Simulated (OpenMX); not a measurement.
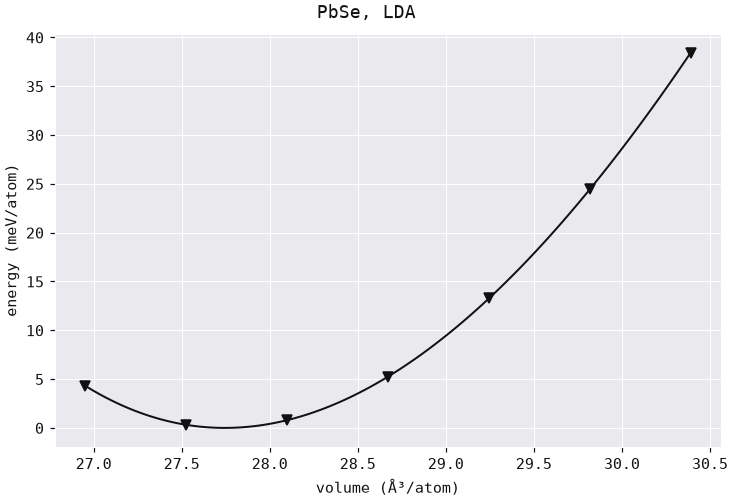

The figure shows the energy against volume for PbSe, space group Fm-3m (No. 225).

Cell as given: a = 4.328 Å, b = 4.328 Å, c = 4.328 Å, α = 60.00°, β = 60.00°, γ = 60.00°; 2 atoms.

How it was computed, with OpenMX 3.8.5: DFT in numerical atomic orbitals with pseudopotentials, no spin polarisation; energies at scaled volumes of the given cell, shape and fractions fixed, counted from the fit's minimum, third-order Birch-Murnaghan fit. Level: LDA.

k mesh 9×9×9; occupations Fermi–Dirac; smearing width 0.05 eV; potentials OpenMX 2013 LDA set; program settings basis standard, basis files Pb Pb8.0-s3p2d2f1, basis files Se Se7.0-s3p2d2, grid cutoff 6802.85 eV, grid points 48-48-48.

Question: Give the fitted equation-of-state parameters.

Answer: A third-order Birch–Murnaghan fit gives V0 = 27.75 Å³/atom, B0 = 57.8 GPa and B′ = 4.6.

Limits of the calculation: few d functions beyond semicore; spin-orbit coupling left out, heavy elements.

Time and hardware: 7 of the runs behind this (LDA single point; inputs of 2 atoms) took 1.8 to 2.3 min of wall time each (median 2 min), on one thread of Arm Neoverse V1. Launch command: `openmx PbSe.dat -nt 1 > PbSe.std`. The hosts were shared, so the times are rough.
